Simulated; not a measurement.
# BAs+ (doublet): PBE, BLYP, r2SCAN, B97M-V, PBE0, B3LYP, wB97M-V, B2PLYP over vertical gaps between states, def2-QZVPP

How well do these functionals follow the top wave-function level for BAs+ (doublet) over vertical gaps between states?

Computed with an electronic-structure code, Gaussian basis. Level: def2-QZVPP, all electrons in the functionals, frozen cores in the correlation of double hybrids and RPA.

The runs, in order: PBE, BLYP, r2SCAN, B97M-V, PBE0, B3LYP, wB97M-V, B2PLYP, at charge 1, doublet; charge 1, quartet.

4 further runs of the same task are left out: 4 set aside as unsound or not needed.

### 1 The geometry

The geometry is a PBE0/def2-TZVP stationary point (not a proven minimum). No spin-orbit coupling is included. The filled d shell of As may be among the frozen orbitals whatever the setting's name suggests; the logs give the count.

2 atoms, charge 1, spin multiplicity 2.

Atoms are counted from 1 here; the program's logs count them from 0.

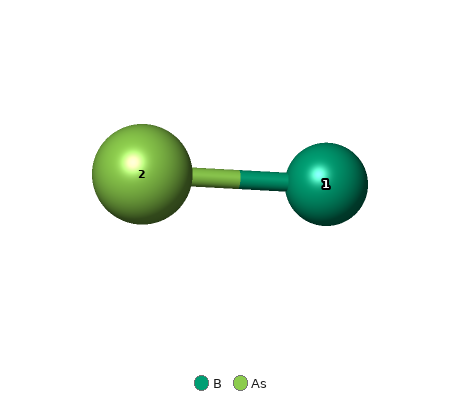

The structure; boron teal, arsenic green; atoms are numbered from 1 in the order of the file.

No dispersion term is added; B97M-V, wB97M-V hold VV10 nonlocal correlation. B3LYP takes the VWN-RPA correlation.

The geometry shown and the zero of energy belong to the point charge 1, doublet. The yardstick, RCCSD(T), and other wave-function levels (R restricted, U unrestricted, valence and pair active spaces) come from earlier runs.

### 2 PBE, charge 1, doublet

The input, in.yaml:

```yaml
crystal:
  periodic: [false, false, false]
  atoms:
    - {symbol: B, position_ang: [0.000000, 0.000000, 0.000000]}
    - {symbol: As, position_ang: [0.000000, 0.000000, 1.978900]}
basis:
  gaussian: {orbitals: "def2-QZVPP.json"}
total_charge: 1
magnetization: {spin_polarized: true, initial_magnetization: 1}
hamiltonian: {xc: {name: PBE}}
output: {orbitals: {seedname: orbitals}}
```

Command:

```
> dft run in.yaml --threads 1 --pin off --events-out ev --progress --plain --max-ram 2393MiB
```

What it wrote:

```text
Functional definition: PBE
  name "PBE"
  cite "Perdew, Burke & Ernzerhof, Phys. Rev. Lett. 77, 3865 (1996) doi:10.1103/PhysRevLett.77.3865"
  parent pbe
  parameter kappa = 0.804
  parameter beta = 0.06672455060314922
  exchange = pbe_x(kappa = kappa, mu = beta*pi^2/3)
  correlation = pbe_c(beta = beta)
680 factors; their error is unknown
mean field evaluation 1: about -61492.3626 eV, gradient 1.9e1 eV
mean field evaluation 2: about -61488.3734 eV, gradient 2.8e1 eV
mean field evaluation 4: about -61494.7154 eV, gradient 3.3e0 eV
mean field evaluation 8: about -61494.7156 eV, gradient 3.3e0 eV
mean field evaluation 16: about -61495.5462 eV, gradient 9.3e-2 eV
mean field evaluation 32: about -61495.5510 eV, gradient 2.4e-1 eV
mean field evaluation 64: about -61495.4032 eV, gradient 1.2e0 eV
mean field -61495.54659374 eV, -2259.9196541414 hartree, gradient 5.9e-6 eV, S^2 1.758744; 6 other end points of the search recorded, 0 dependent functions left out
reference -61495.54663247 eV, -2259.9196555645 hartree; 19, 18 occupied and 127, 128 virtual orbitals, 680 factors
Total energy: -61495.54663247 eV, -2259.9196555645 hartree
```

Wall time 21 s (1 thread of Arm Neoverse V1, shared host); peak memory 0.25 GiB.

From the report: ⟨S²⟩ of the determinant 1.759 (pure doublet: 0.75). The determinant is far from a pure spin state, so its energy mixes those of several spin states (harmless only where they are near-degenerate, as at dissociation).

### 3 PBE, charge 1, quartet

Edit in.yaml of step 2 so:

```diff
@@ -8,3 +8,3 @@
 total_charge: 1
-magnetization: {spin_polarized: true, initial_magnetization: 1}
+magnetization: {spin_polarized: true, initial_magnetization: 3}
 hamiltonian: {xc: {name: PBE}}
```

Same command.

What it wrote:

```text
Functional definition: PBE
  name "PBE"
  cite "Perdew, Burke & Ernzerhof, Phys. Rev. Lett. 77, 3865 (1996) doi:10.1103/PhysRevLett.77.3865"
  parent pbe
  parameter kappa = 0.804
  parameter beta = 0.06672455060314922
  exchange = pbe_x(kappa = kappa, mu = beta*pi^2/3)
  correlation = pbe_c(beta = beta)
680 factors; their error is unknown
mean field evaluation 1: about -61494.1632 eV, gradient 1.7e1 eV
mean field evaluation 2: about -61491.6918 eV, gradient 2.5e1 eV
mean field evaluation 4: about -61495.8671 eV, gradient 2.6e0 eV
mean field evaluation 8: about -61495.8872 eV, gradient 1.0e-1 eV
mean field -61495.88721730 eV, -2259.9321718265 hartree, gradient 3.9e-5 eV, S^2 3.751945; 0 other end points of the search recorded, 0 dependent functions left out
reference -61495.88725883 eV, -2259.9321733526 hartree; 20, 17 occupied and 126, 129 virtual orbitals, 680 factors
Total energy: -61495.88725883 eV, -2259.9321733526 hartree
```

It took 3 s on 1 thread of Arm Neoverse V1, shared host.

From the report: ⟨S²⟩ of the determinant 3.752 (pure quartet: 3.75).

From charge 1, doublet: -32.9 kJ/mol.

### 4 BLYP, charge 1, doublet

Edit in.yaml of step 3 so:

```diff
@@ -8,4 +8,3 @@
 total_charge: 1
-magnetization: {spin_polarized: true, initial_magnetization: 3}
-hamiltonian: {xc: {name: PBE}}
-output: {orbitals: {seedname: orbitals}}
+magnetization: {spin_polarized: true, initial_magnetization: 1}
+hamiltonian: {xc: {name: BLYP}}
```

Launched as before.

What it wrote (excerpt; [...] marks lines left out):

```text
Functional definition: BLYP
  name "BLYP"
  cite "Becke, Phys. Rev. A 38, 3098 (1988) doi:10.1103/PhysRevA.38.3098"
  cite "Lee, Yang & Parr, Phys. Rev. B 37, 785 (1988) doi:10.1103/PhysRevB.37.785"
[...]
680 factors; their error is unknown
[...]
mean field -61507.19862021 eV, -2260.3478582161 hartree, gradient 3.2e-6 eV, S^2 1.756601; 10 other end points of the search recorded, 0 dependent functions left out
reference -61507.19887914 eV, -2260.3478677314 hartree; 19, 18 occupied and 127, 128 virtual orbitals, 680 factors
Total energy: -61507.19887914 eV, -2260.3478677314 hartree
```

Run time: 33 s. Hardware: 1 thread of Arm Neoverse V1, shared host; peak memory 0.27 GiB.

From the report: ⟨S²⟩ of the determinant 1.757 (pure doublet: 0.75). The determinant is far from a pure spin state, so its energy mixes those of several spin states (harmless only where they are near-degenerate, as at dissociation).

### 5 BLYP, charge 1, quartet

Edit in.yaml of step 4 so:

```diff
@@ -8,3 +8,3 @@
 total_charge: 1
-magnetization: {spin_polarized: true, initial_magnetization: 1}
+magnetization: {spin_polarized: true, initial_magnetization: 3}
 hamiltonian: {xc: {name: BLYP}}
```

Same command.

What it wrote:

```text
Functional definition: BLYP
  name "BLYP"
  cite "Becke, Phys. Rev. A 38, 3098 (1988) doi:10.1103/PhysRevA.38.3098"
  cite "Lee, Yang & Parr, Phys. Rev. B 37, 785 (1988) doi:10.1103/PhysRevB.37.785"
  parameter beta = 0.0042
  parameter a = 0.04918
  parameter b = 0.132
  parameter c = 0.2533
  parameter d = 0.349
  exchange = b88_x(beta = beta)
  correlation = lyp_c(a = a, b = b, c = c, d = d)
680 factors; their error is unknown
mean field evaluation 1: about -61505.5656 eV, gradient 1.8e1 eV
mean field evaluation 2: about -61502.7137 eV, gradient 2.6e1 eV
mean field evaluation 4: about -61507.4482 eV, gradient 2.8e0 eV
mean field evaluation 8: about -61507.4722 eV, gradient 1.1e-1 eV
mean field -61507.47226257 eV, -2260.3579143873 hartree, gradient 1.7e-5 eV, S^2 3.751587; 0 other end points of the search recorded, 0 dependent functions left out
reference -61507.47252440 eV, -2260.3579240093 hartree; 20, 17 occupied and 126, 129 virtual orbitals, 680 factors
Total energy: -61507.47252440 eV, -2260.3579240093 hartree
```

Run time: 3.7 s. Hardware: 1 thread of Arm Neoverse V1, shared host.

From the report: ⟨S²⟩ of the determinant 3.752 (pure quartet: 3.75).

From charge 1, doublet: -26.4 kJ/mol.

### 6 r2SCAN, charge 1, doublet

Edit in.yaml of step 5 so:

```diff
@@ -8,3 +8,3 @@
 total_charge: 1
-magnetization: {spin_polarized: true, initial_magnetization: 3}
-hamiltonian: {xc: {name: BLYP}}
+magnetization: {spin_polarized: true, initial_magnetization: 1}
+hamiltonian: {xc: {name: r2SCAN}}
```

The command is unchanged.

What it wrote (excerpt; [...] marks lines left out):

```text
Functional definition: r2SCAN
  name "r2SCAN"
  cite "Furness, Kaplan, Ning, Perdew & Sun, J. Phys. Chem. Lett. 11, 8208 (2020) doi:10.1021/acs.jpclett.0c02405"
  cite "Furness, Kaplan, Ning, Perdew & Sun, J. Phys. Chem. Lett. 11, 9248 (2020) doi:10.1021/acs.jpclett.0c03077"
  parent r2scan
[...]
680 factors; their error is unknown
[...]
mean field -61505.02320758 eV, -2260.2679132764 hartree, gradient 1.9e-5 eV, S^2 1.769587; 7 other end points of the search recorded, 0 dependent functions left out
reference -61505.02322210 eV, -2260.2679138100 hartree; 19, 18 occupied and 127, 128 virtual orbitals, 680 factors
Total energy: -61505.02322210 eV, -2260.2679138100 hartree
```

Run time: 62 s. Hardware: 1 thread of Arm Neoverse V1, shared host; peak memory 0.3 GiB.

From the report: ⟨S²⟩ of the determinant 1.770 (pure doublet: 0.75). The determinant is far from a pure spin state, so its energy mixes those of several spin states (harmless only where they are near-degenerate, as at dissociation).

### 7 r2SCAN, charge 1, quartet

Edit in.yaml of step 6 so:

```diff
@@ -8,3 +8,3 @@
 total_charge: 1
-magnetization: {spin_polarized: true, initial_magnetization: 1}
+magnetization: {spin_polarized: true, initial_magnetization: 3}
 hamiltonian: {xc: {name: r2SCAN}}
```

Launched as before.

What it wrote:

```text
Functional definition: r2SCAN
  name "r2SCAN"
  cite "Furness, Kaplan, Ning, Perdew & Sun, J. Phys. Chem. Lett. 11, 8208 (2020) doi:10.1021/acs.jpclett.0c02405"
  cite "Furness, Kaplan, Ning, Perdew & Sun, J. Phys. Chem. Lett. 11, 9248 (2020) doi:10.1021/acs.jpclett.0c03077"
  parent r2scan
  parameter k0 = 0.174
  parameter k1 = 0.065
  parameter a1 = 4.9479
  exchange = r2scan_x(k0 = k0, k1 = k1, a1 = a1)
  correlation = r2scan_c
680 factors; their error is unknown
mean field evaluation 1: about -61504.1345 eV, gradient 1.5e1 eV
mean field evaluation 2: about -61503.5820 eV, gradient 1.8e1 eV
mean field evaluation 4: about -61505.3048 eV, gradient 3.0e0 eV
mean field evaluation 8: about -61505.3401 eV, gradient 1.1e-1 eV
mean field evaluation 16: about -61505.3401 eV, gradient 2.8e-5 eV
mean field -61505.34011579 eV, -2260.2795594384 hartree, gradient 2.8e-5 eV, S^2 3.754371; 0 other end points of the search recorded, 0 dependent functions left out
reference -61505.34013056 eV, -2260.2795599813 hartree; 20, 17 occupied and 126, 129 virtual orbitals, 680 factors
Total energy: -61505.34013056 eV, -2260.2795599813 hartree
```

Run time: 8 s. Hardware: 1 thread of Arm Neoverse V1, shared host.

From the report: ⟨S²⟩ of the determinant 3.754 (pure quartet: 3.75).

From charge 1, doublet: -30.6 kJ/mol.

### 8 B97M-V, charge 1, doublet

Edit in.yaml of step 7 so:

```diff
@@ -8,3 +8,3 @@
 total_charge: 1
-magnetization: {spin_polarized: true, initial_magnetization: 3}
-hamiltonian: {xc: {name: r2SCAN}}
+magnetization: {spin_polarized: true, initial_magnetization: 1}
+hamiltonian: {xc: {name: B97M-V}}
```

The command is unchanged.

What it wrote (excerpt; [...] marks lines left out):

```text
Functional definition: B97M-V
  name "B97M-V"
  cite "Mardirossian & Head-Gordon, J. Chem. Phys. 142, 074111 (2015) doi:10.1063/1.4907719"
  cite "Becke, J. Chem. Phys. 107, 8554 (1997) doi:10.1063/1.475007"
  cite "Vydrov & Van Voorhis, J. Chem. Phys. 133, 244103 (2010) doi:10.1063/1.3521275"
  # Of w^i u^j: cxij and so on, Table III.
[...]
  gx(w, u) = cx00 + cx01*u + cx02*u^2 + (cx10 + cx11*u)*w
  gss(w, u) = css00 + css02*u^2 + css10*w + (css32*w^3 + css42*w^4)*u^2
  gos(w, u) = cos00 + cos01*u + cos03*u^3 + cos10*w + cos32*w^3*u^2
[...]
      + integral(e_c_pw_mod_opposite_spin*gos(b97_w_opposite, b97_u_opposite)) + vv10(b, c)
680 factors; their error is unknown
[...]
mean field -61494.58066297 eV, -2259.8841568403 hartree, gradient 2.0e-5 eV, S^2 1.763089; 6 other end points of the search recorded, 0 dependent functions left out
reference -61494.58071715 eV, -2259.8841588312 hartree; 19, 18 occupied and 127, 128 virtual orbitals, 680 factors
Total energy: -61494.58071715 eV, -2259.8841588312 hartree
```

Run time: 74 s. Hardware: 1 thread of Arm Neoverse V1, shared host; peak memory 0.34 GiB.

From the report: ⟨S²⟩ of the determinant 1.763 (pure doublet: 0.75). The determinant is far from a pure spin state, so its energy mixes those of several spin states (harmless only where they are near-degenerate, as at dissociation).

### 9 B97M-V, charge 1, quartet

Edit in.yaml of step 8 so:

```diff
@@ -8,3 +8,3 @@
 total_charge: 1
-magnetization: {spin_polarized: true, initial_magnetization: 1}
+magnetization: {spin_polarized: true, initial_magnetization: 3}
 hamiltonian: {xc: {name: B97M-V}}
```

The command is unchanged.

What it wrote (excerpt; [...] marks lines left out):

```text
Functional definition: B97M-V
  name "B97M-V"
  cite "Mardirossian & Head-Gordon, J. Chem. Phys. 142, 074111 (2015) doi:10.1063/1.4907719"
  cite "Becke, J. Chem. Phys. 107, 8554 (1997) doi:10.1063/1.475007"
  cite "Vydrov & Van Voorhis, J. Chem. Phys. 133, 244103 (2010) doi:10.1063/1.3521275"
  # Of w^i u^j: cxij and so on, Table III.
[...]
  gx(w, u) = cx00 + cx01*u + cx02*u^2 + (cx10 + cx11*u)*w
  gss(w, u) = css00 + css02*u^2 + css10*w + (css32*w^3 + css42*w^4)*u^2
  gos(w, u) = cos00 + cos01*u + cos03*u^3 + cos10*w + cos32*w^3*u^2
[...]
      + integral(e_c_pw_mod_opposite_spin*gos(b97_w_opposite, b97_u_opposite)) + vv10(b, c)
680 factors; their error is unknown
[...]
mean field -61495.01142867 eV, -2259.8999871877 hartree, gradient 3.4e-5 eV, S^2 3.753035; 0 other end points of the search recorded, 0 dependent functions left out
reference -61495.01148596 eV, -2259.8999892930 hartree; 20, 17 occupied and 126, 129 virtual orbitals, 680 factors
Total energy: -61495.01148596 eV, -2259.8999892930 hartree
```

It took 14 s on 1 thread of Arm Neoverse V1, shared host.

From the report: ⟨S²⟩ of the determinant 3.753 (pure quartet: 3.75).

From charge 1, doublet: -41.6 kJ/mol.

### 10 PBE0, charge 1, doublet

Edit in.yaml of step 9 so:

```diff
@@ -8,3 +8,4 @@
 total_charge: 1
-magnetization: {spin_polarized: true, initial_magnetization: 3}
-hamiltonian: {xc: {name: B97M-V}}
+magnetization: {spin_polarized: true, initial_magnetization: 1}
+hamiltonian: {xc: {name: PBE0}}
+output: {orbitals: {seedname: orbitals}}
```

Same command.

What it wrote (excerpt; [...] marks lines left out):

```text
Functional definition: PBE0
  name "PBE0"
  cite "Adamo & Barone, J. Chem. Phys. 110, 6158 (1999) doi:10.1063/1.478522"
  cite "Perdew, Burke & Ernzerhof, Phys. Rev. Lett. 77, 3865 (1996) doi:10.1103/PhysRevLett.77.3865"
  parent pbe
[...]
749 factors; their error is unknown
[...]
mean field -61497.31631900 eV, -2259.9846903450 hartree, gradient 3.2e-5 eV, S^2 1.763939; 5 other end points of the search recorded, 0 dependent functions left out
reference -61497.31634830 eV, -2259.9846914217 hartree; 19, 18 occupied and 127, 128 virtual orbitals, 749 factors
Total energy: -61497.31634830 eV, -2259.9846914217 hartree
```

Run time: 29 s. Hardware: 1 thread of Arm Neoverse V1, shared host; peak memory 0.36 GiB.

From the report: ⟨S²⟩ of the determinant 1.764 (pure doublet: 0.75). The determinant is far from a pure spin state, so its energy mixes those of several spin states (harmless only where they are near-degenerate, as at dissociation).

### 11 PBE0, charge 1, quartet

Edit in.yaml of step 10 so:

```diff
@@ -8,3 +8,3 @@
 total_charge: 1
-magnetization: {spin_polarized: true, initial_magnetization: 1}
+magnetization: {spin_polarized: true, initial_magnetization: 3}
 hamiltonian: {xc: {name: PBE0}}
```

The command is unchanged.

What it wrote:

```text
Functional definition: PBE0
  name "PBE0"
  cite "Adamo & Barone, J. Chem. Phys. 110, 6158 (1999) doi:10.1063/1.478522"
  cite "Perdew, Burke & Ernzerhof, Phys. Rev. Lett. 77, 3865 (1996) doi:10.1103/PhysRevLett.77.3865"
  parent pbe
  parameter a = 0.25
  parameter kappa = 0.804
  parameter beta = 0.06672455060314922
  exchange = (1 - a)*pbe_x(kappa = kappa, mu = beta*pi^2/3) + a*exact_x
  correlation = pbe_c(beta = beta)
749 factors; their error is unknown
mean field evaluation 1: about -61496.6591 eV, gradient 1.2e1 eV
mean field evaluation 2: about -61497.0102 eV, gradient 1.1e1 eV
mean field evaluation 4: about -61497.4610 eV, gradient 2.0e0 eV
mean field evaluation 8: about -61497.4840 eV, gradient 3.6e-2 eV
mean field evaluation 16: about -61497.6240 eV, gradient 1.5e-5 eV
mean field -61497.62399618 eV, -2259.9959972730 hartree, gradient 1.5e-5 eV, S^2 3.753551; 0 other end points of the search recorded, 0 dependent functions left out
reference -61497.62402735 eV, -2259.9959984185 hartree; 20, 17 occupied and 126, 129 virtual orbitals, 749 factors
Total energy: -61497.62402735 eV, -2259.9959984185 hartree
```

It took 4.8 s on 1 thread of Arm Neoverse V1, shared host; peak memory 0.26 GiB.

From the report: ⟨S²⟩ of the determinant 3.754 (pure quartet: 3.75).

From charge 1, doublet: -29.7 kJ/mol.

### 12 B3LYP, charge 1, doublet

Edit in.yaml of step 11 so:

```diff
@@ -8,4 +8,3 @@
 total_charge: 1
-magnetization: {spin_polarized: true, initial_magnetization: 3}
-hamiltonian: {xc: {name: PBE0}}
-output: {orbitals: {seedname: orbitals}}
+magnetization: {spin_polarized: true, initial_magnetization: 1}
+hamiltonian: {xc: {name: B3LYP}}
```

Same command.

What it wrote (excerpt; [...] marks lines left out):

```text
Functional definition: B3LYP
  name "B3LYP"
  cite "Stephens, Devlin, Chabalowski & Frisch, J. Phys. Chem. 98, 11623 (1994) doi:10.1021/j100096a001"
  cite "Becke, Phys. Rev. A 38, 3098 (1988) doi:10.1103/PhysRevA.38.3098"
  cite "Lee, Yang & Parr, Phys. Rev. B 37, 785 (1988) doi:10.1103/PhysRevB.37.785"
  cite "Vosko, Wilk & Nusair, Can. J. Phys. 58, 1200 (1980) doi:10.1139/p80-159"
[...]
722 factors; their error is unknown
[...]
mean field -61506.94564773 eV, -2260.3385616488 hartree, gradient 7.0e-6 eV, S^2 1.759668; 5 other end points of the search recorded, 0 dependent functions left out
reference -61506.94584345 eV, -2260.3385688414 hartree; 19, 18 occupied and 127, 128 virtual orbitals, 722 factors
Total energy: -61506.94584345 eV, -2260.3385688414 hartree
```

It took 32 s on 1 thread of Arm Neoverse V1, shared host; peak memory 0.36 GiB.

From the report: ⟨S²⟩ of the determinant 1.760 (pure doublet: 0.75). The determinant is far from a pure spin state, so its energy mixes those of several spin states (harmless only where they are near-degenerate, as at dissociation).

### 13 B3LYP, charge 1, quartet

Edit in.yaml of step 12 so:

```diff
@@ -8,3 +8,3 @@
 total_charge: 1
-magnetization: {spin_polarized: true, initial_magnetization: 1}
+magnetization: {spin_polarized: true, initial_magnetization: 3}
 hamiltonian: {xc: {name: B3LYP}}
```

Same command.

What it wrote (excerpt; [...] marks lines left out):

```text
Functional definition: B3LYP
  name "B3LYP"
  cite "Stephens, Devlin, Chabalowski & Frisch, J. Phys. Chem. 98, 11623 (1994) doi:10.1021/j100096a001"
  cite "Becke, Phys. Rev. A 38, 3098 (1988) doi:10.1103/PhysRevA.38.3098"
  cite "Lee, Yang & Parr, Phys. Rev. B 37, 785 (1988) doi:10.1103/PhysRevB.37.785"
  cite "Vosko, Wilk & Nusair, Can. J. Phys. 58, 1200 (1980) doi:10.1139/p80-159"
[...]
722 factors; their error is unknown
[...]
mean field -61507.21078811 eV, -2260.3483053780 hartree, gradient 5.7e-6 eV, S^2 3.752595; 0 other end points of the search recorded, 0 dependent functions left out
reference -61507.21098532 eV, -2260.3483126255 hartree; 20, 17 occupied and 126, 129 virtual orbitals, 722 factors
Total energy: -61507.21098532 eV, -2260.3483126255 hartree
```

Wall time 5.5 s (1 thread of Arm Neoverse V1, shared host); peak memory 0.26 GiB.

From the report: ⟨S²⟩ of the determinant 3.753 (pure quartet: 3.75).

From charge 1, doublet: -25.6 kJ/mol.

### 14 wB97M-V, charge 1, doublet

Edit in.yaml of step 13 so:

```diff
@@ -8,3 +8,4 @@
 total_charge: 1
-magnetization: {spin_polarized: true, initial_magnetization: 3}
-hamiltonian: {xc: {name: B3LYP}}
+magnetization: {spin_polarized: true, initial_magnetization: 1}
+hamiltonian: {xc: {name: wB97M-V}}
+output: {orbitals: {seedname: orbitals}}
```

Same command.

What it wrote (excerpt; [...] marks lines left out):

```text
Functional definition: wB97M-V
  name "wB97M-V"
  cite "Mardirossian & Head-Gordon, J. Chem. Phys. 144, 214110 (2016) doi:10.1063/1.4952647"
  cite "Becke, J. Chem. Phys. 107, 8554 (1997) doi:10.1063/1.475007"
  cite "Vydrov & Van Voorhis, J. Chem. Phys. 133, 244103 (2010) doi:10.1063/1.3521275"
  # Of w^i u^j: cxij and so on, Table III.
[...]
  gx(w, u) = 1 - cx + cx01*u + cx10*w
  gss(w, u) = css00 + css04*u^4 + css10*w + css20*w^2 + css43*w^4*u^3
  gos(w, u) = cos00 + cos10*w + (cos20 + cos21*u)*w^2 + (cos60 + cos61*u)*w^6
[...]
      + integral(e_c_pw_mod_opposite_spin*gos(b97_w_opposite, b97_u_opposite)) + vv10(b, c)
712 factors; their error is unknown
142 factors; integrals over basis functions are off by at most 3.0e-5 eV
[...]
mean field -61501.99742101 eV, -2260.1567176709 hartree, gradient 7.2e-6 eV, S^2 1.759104; 6 other end points of the search recorded, 0 dependent functions left out
reference -61501.99746004 eV, -2260.1567191053 hartree; 19, 18 occupied and 127, 128 virtual orbitals, 712 factors
Total energy: -61501.99746004 eV, -2260.1567191053 hartree
```

Run time: 1.8 min. Hardware: 1 thread of Arm Neoverse V1, shared host; peak memory 0.49 GiB.

From the report: ⟨S²⟩ of the determinant 1.759 (pure doublet: 0.75). The determinant is far from a pure spin state, so its energy mixes those of several spin states (harmless only where they are near-degenerate, as at dissociation).

[end of part 1 of 2]
